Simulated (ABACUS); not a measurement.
**Run report: CsBr, single-point calculation at one volume of an equation of state (part 1 of 2)**

The run: single-point calculation at one volume of an equation of state of CsBr (2 atoms in the cell). Method and program: Kohn-Sham DFT of a periodic cell, PBE, PseudoDojo NC SR 0.4.1 PBE standard, no spin polarisation (ABACUS 3.10.1).

The structure derives from a Materials Project entry. It belongs to a series of runs on one base structure; here: volume scaled by 1.06.

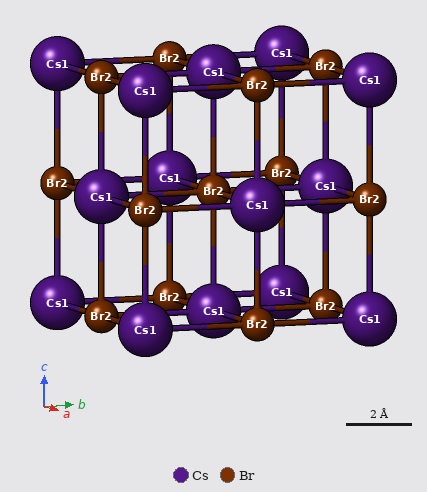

Fig. 1: The input geometry (ball-and-stick view of the cell 4 times as large as that of the calculation, set on its symmetry axes, seen slightly off an axis; atoms are numbered from 1 in the order of the input).

## Input
```
INPUT_PARAMETERS
suffix              CsBr
calculation         scf
basis_type          lcao
pseudo_dir          ./
orbital_dir         ./
symmetry            1
dft_functional      pbe
ecutwfc             100
pseudo_rcut         10
nspin               1
nbands              12
ks_solver           genelpa
smearing_method     fd
smearing_sigma      0.00367493
scf_thr             1e-07
scf_nmax            100
mixing_type         broyden
mixing_beta         0.7
cal_force           1
cal_stress          1
out_mul             1
```

## File STRU
```
ATOMIC_SPECIES
Cs 132.9055 Cs.upf
Br 79.9040 Br.upf

NUMERICAL_ORBITAL
Cs_confined-atom_10au_3s2p2d.orb
Br_confined-atom_7au_2s2p1d.orb

LATTICE_CONSTANT
1.8897261246

LATTICE_VECTORS
0.0000000000 3.7328382898 3.7328382898
3.7328382898 0.0000000000 3.7328382898
3.7328382898 3.7328382898 0.0000000000

ATOMIC_POSITIONS
Direct

Cs
0.0
1
0.0000000000 0.0000000000 0.0000000000 1 1 1

Br
0.0
1
0.5000000000 0.5000000000 0.5000000000 1 1 1
```

## File KPT
```
K_POINTS
0
Gamma
6 6 6 0 0 0
```

Run as:
```bash
OMP_NUM_THREADS=1 mpirun -np 4 abacus > log
```

## Output
```
ABACUS v3.10.1

               Atomic-orbital Based Ab-initio Computation at UStc

 ------------------------------------------------------------------------------------

 READING GENERAL INFORMATION
                           global_out_dir = OUT.CsBr/
                           global_in_card = INPUT
                               pseudo_dir = ./
                              orbital_dir = ./
                                    DSIZE = 4
                                    GSIZE = 1

 READING UNITCELL INFORMATION
                                    ntype = 2
                  lattice constant (Bohr) = 1.88973
              lattice constant (Angstrom) = 1

 READING ATOM TYPE 1
                               atom label = Cs
                      L=0, number of zeta = 3
                      L=1, number of zeta = 2
                      L=2, number of zeta = 2
             number of atom for this type = 1

 READING ATOM TYPE 2
                               atom label = Br
                      L=0, number of zeta = 2
                      L=1, number of zeta = 2
                      L=2, number of zeta = 1
             number of atom for this type = 1

                        TOTAL ATOM NUMBER = 2
DIRECT COORDINATES
    atom                   x                   y                   z     mag                  vx                  vy                  vz
taud_Cs1            0.0000000000        0.0000000000        0.0000000000  0.0000        0.0000000000        0.0000000000        0.0000000000
taud_Br1            0.5000000000        0.5000000000        0.5000000000  0.0000        0.0000000000        0.0000000000        0.0000000000

                          Volume (Bohr^3) = 702.011
                             Volume (A^3) = 104.027

 Lattice vectors: (Cartesian coordinate: in unit of a_0)
                   +0            +3.73284            +3.73284
             +3.73284                  +0            +3.73284
             +3.73284            +3.73284                  +0
 Reciprocal vectors: (Cartesian coordinate: in unit of 2 pi/a_0)
            -0.133946           +0.133946           +0.133946
            +0.133946           -0.133946           +0.133946
            +0.133946           +0.133946           -0.133946
 The esolver type has been set to : ksdft_lcao

                PAO radial cut off (Bohr) = 10

 Read in pseudopotential file is Cs.upf
                     pseudopotential type = NC
          exchange-correlation functional = PBE
                 nonlocal core correction = 1
                        valence electrons = 9
                                     lmax = 3
                           number of zeta = 3
                     number of projectors = 8
                           L of projector = 0
                           L of projector = 0
                           L of projector = 1
                           L of projector = 1
                           L of projector = 2
                           L of projector = 2
                           L of projector = 3
                           L of projector = 3
                PAO radial cut off (Bohr) = 10

 Read in pseudopotential file is Br.upf
                     pseudopotential type = NC
          exchange-correlation functional = PBE
                 nonlocal core correction = 1
                        valence electrons = 7
                                     lmax = 2
                           number of zeta = 2
                     number of projectors = 6
                           L of projector = 0
                           L of projector = 0
                           L of projector = 1
                           L of projector = 1
                           L of projector = 2
                           L of projector = 2
     initial pseudo atomic orbital number = 9

 SETUP THE ELECTRONS NUMBER
            electron number of element Cs = 9
      total electron number of element Cs = 9
            electron number of element Br = 7
      total electron number of element Br = 7
            AUTOSET number of electrons:  = 16
                           occupied bands = 8
                                   NLOCAL = 32
                                   NBANDS = 12
                                   NBANDS = 12
                                   NLOCAL = 32

%%%%%%%%%%%%%%%%%%%%%%%%%%%%%%%%%%%%%%%%%%%%%%%%%%%%%%%%%%%%%%%%%%%%%%%%%%%%%%%%%%%%%%%%%%%%%%%%%%%%%%%%%%
 Warning: the number of valence electrons in pseudopotential > 1 for Cs: [Xe] 6s1
 Pseudopotentials with additional electrons can yield (more) accurate outcomes, but may be less efficient.
 If you're confident that your chosen pseudopotential is appropriate, you can safely ignore this warning.
%%%%%%%%%%%%%%%%%%%%%%%%%%%%%%%%%%%%%%%%%%%%%%%%%%%%%%%%%%%%%%%%%%%%%%%%%%%%%%%%%%%%%%%%%%%%%%%%%%%%%%%%%%

 SETUP THE PLANE WAVE BASIS
 energy cutoff for charge/potential (unit:Ry) = 400
            fft grid for charge/potential = [ 64, 64, 64 ]
                        fft grid division = [ 4, 4, 4 ]
        big fft grid for charge/potential = [ 16, 16, 16 ]
                                     nbxx = 1024
                                     nrxx = 65536

 SETUP PLANE WAVES FOR CHARGE/POTENTIAL
                    number of plane waves = 94617
                         number of sticks = 2737

 PARALLEL PW FOR CHARGE/POTENTIAL
     PROC   COLUMNS(POT)             PW
        1            685          23654
        2            685          23654
        3            684          23655
        4            683          23654
 --------------- sum -------------------
        4           2737          94617
                            number of |g| = 671
                                  max |g| = 36.1703
                                  min |g| = 0.0538249

----------- Double Check Mixing Parameters Begin ------------
mixing_type: broyden
mixing_beta: 0.7
mixing_gg0: 1
mixing_gg0_min: 0.1
mixing_ndim: 8
----------- Double Check Mixing Parameters End ------------

 LATTICE VECTORS: (CARTESIAN COORDINATE: IN UNIT OF A0)
                   +0            +3.73284            +3.73284
             +3.73284                  +0            +3.73284
             +3.73284            +3.73284                  +0
                       right hand lattice = 1
                                   NORM_A = 5.27903
                                   NORM_B = 5.27903
                                   NORM_C = 5.27903
                           ALPHA (DEGREE) = 60
                           BETA  (DEGREE) = 60
                           GAMMA (DEGREE) = 60

 The lattice vectors have been changed (STRU_SIMPLE.cif)

(for optimal symmetric configuration:)
                             BRAVAIS TYPE = 3
                     BRAVAIS LATTICE NAME = 03. Cubic F (face-centered)
                                    ibrav = 3
                                    IBRAV = 3
                                  BRAVAIS = FACE CENTERED CUBIC
                       LATTICE CONSTANT A = 7.46568
Original cell was already a primitive cell.
                        ROTATION MATRICES = 48
              PURE POINT GROUP OPERATIONS = 48
                   SPACE GROUP OPERATIONS = 48
                              POINT GROUP = O_h
               POINT GROUP IN SPACE GROUP = O_h

 SETUP K-POINTS
                                    nspin = 1
                   Input type of k points = Monkhorst-Pack(Gamma)
                                   nkstot = 216
                       right hand lattice = 1
(for reciprocal lattice: )
                             BRAVAIS TYPE = 2
                     BRAVAIS LATTICE NAME = 02. Cubic I (body-centered)
                                    ibrav = 2
                       right hand lattice = 1
(for k-lattice: )
                             BRAVAIS TYPE = 2
                     BRAVAIS LATTICE NAME = 02. Cubic I (body-centered)
                                    ibrav = 2
                       right hand lattice = 1
                        ROTATION MATRICES = 48
                               nkstot_ibz = 16
K-POINTS REDUCTION ACCORDING TO SYMMETRY
     IBZ    DIRECT_X    DIRECT_Y    DIRECT_Z  WEIGHT  ibz2bz
       1  0.00000000  0.00000000  0.00000000  0.0046       0
       2  0.16666667  0.16666667  0.16666667  0.0370       1
       3  0.33333333  0.33333333  0.33333333  0.0370       2
       4  0.50000000  0.50000000  0.50000000  0.0185       3
       5  0.16666667  0.16666667  0.00000000  0.0278       7
       6  0.33333333  0.33333333  0.16666667  0.1111       8
       7  0.50000000  0.50000000  0.33333333  0.1111       9
       8  0.50000000  0.33333333  0.33333333  0.1111      10
       9  0.33333333  0.16666667  0.16666667  0.0556      11
      10  0.33333333  0.33333333  0.00000000  0.0278      14
      11  0.50000000  0.50000000  0.16666667  0.1111      15
      12 -0.33333333  0.33333333  0.33333333  0.0556      16
      13  0.50000000  0.50000000  0.00000000  0.0139      21
      14  0.50000000  0.33333333  0.16666667  0.1111      51
      15  0.50000000  0.33333333 -0.33333333  0.1111      52
      16  0.50000000  0.33333333 -0.16666667  0.0556      58

                               nkstot now = 16
[... K-POINTS DIRECT COORDINATES: 16 rows ...]

           k-point number in this process = 16
       minimum distributed K point number = 16
[... stars of the k points ...]

[... K-POINTS CARTESIAN COORDINATES: 16 rows ...]

[... K-POINTS DIRECT COORDINATES: 16 rows ...]

 SETUP PLANE WAVES FOR WAVE FUNCTIONS
     energy cutoff for wavefunc (unit:Ry) = 100
              fft grid for wave functions = [ 64, 64, 64 ]
                    number of plane waves = 14067
                         number of sticks = 769

 PARALLEL PW FOR WAVE FUNCTIONS
     PROC   COLUMNS(POT)             PW
        1            192           3517
        2            191           3517
        3            193           3516
        4            193           3517
 --------------- sum -------------------
        4            769          14067

 SET NONLOCAL PSEUDOPOTENTIAL PROJECTORS
 SET NONLOCAL PSEUDOPOTENTIAL PROJECTORS
 max number of nonlocal projetors among all species is 8

 -------------------------------------------
 SELF-CONSISTENT
 -------------------------------------------

 SETUP SEARCHING RADIUS FOR PROGRAM TO SEARCH ADJACENT ATOMS
                  longest orb rcut (Bohr) = 10
   longest nonlocal projector rcut (Bohr) = 2.3
                     search radius (Bohr) = 24.6
              searching radius is (Bohr)) = 24.6
         searching radius unit is (Bohr)) = 1.89
                         PeriodicBoundary = 1
                        Radius(unit:lat0) = 13
                                   glayer = [ 5, 5, 5 ]
                             glayer_minus = [ 4, 4, 4 ]

Find the coordinate range of the input atom(unit:lat0).
                                  min_tau = [ -29.9, -29.9, -29.9 ]
                                  max_tau = [ 33.6, 33.6, 33.6 ]
                                BoxNumber = [ 9, 9, 9 ]

 SETUP EXTENDED REAL SPACE GRID FOR GRID INTEGRATION
                          real space grid = [ 64, 64, 64 ]
                 big cell numbers in grid = [ 16, 16, 16 ]
             meshcell numbers in big cell = [ 4, 4, 4 ]
                        extended fft grid = [ 20, 20, 20 ]
                dimension of extened grid = [ 57, 57, 57 ]
                            UnitCellTotal = 125
              Atom number in sub-FFT-grid = 2
    Local orbitals number in sub-FFT-grid = 32
                                ParaV.nnr = 10744
                                 init_chg = atomic

 LCAO ALGORITHM --------------- ION=   1  ELEC=   1--------------------------------

 Density error is 0.0702092537895
----------------------------------------------------------
     Energy           Rydberg                 eV
----------------------------------------------------------
 E_KohnSham     -78.4625277037       -1067.5374562536
 E_Harris       -77.8343991752       -1058.9913291889
 E_Fermi        0.1756714636         2.3901328807
----------------------------------------------------------

 LCAO ALGORITHM --------------- ION=   1  ELEC=   2--------------------------------

 Density error is 0.0313743465016
----------------------------------------------------------
     Energy           Rydberg                 eV
----------------------------------------------------------
 E_KohnSham     -78.4798614474       -1067.7732939358
 E_Harris       -78.5080521395       -1068.1568479778
 E_Fermi        0.1695305458         2.3065814079
----------------------------------------------------------

 LCAO ALGORITHM --------------- ION=   1  ELEC=   3--------------------------------

 Density error is 0.0164495496044
----------------------------------------------------------
     Energy           Rydberg                 eV
----------------------------------------------------------
 E_KohnSham     -78.4807447253       -1067.7853115472
 E_Harris       -78.4569980326       -1067.4622212184
 E_Fermi        0.1706326171         2.3215758575
----------------------------------------------------------

 LCAO ALGORITHM --------------- ION=   1  ELEC=   4--------------------------------

 Density error is 0.0012667045788
----------------------------------------------------------
     Energy           Rydberg                 eV
```

The PBE equation of state behind this (2 atoms in its input) took 5.7 s of wall time on 4 MPI ranks of Intel Xeon at 2.6 GHz (Ice Lake). The host was shared with other jobs, which can slow a run.
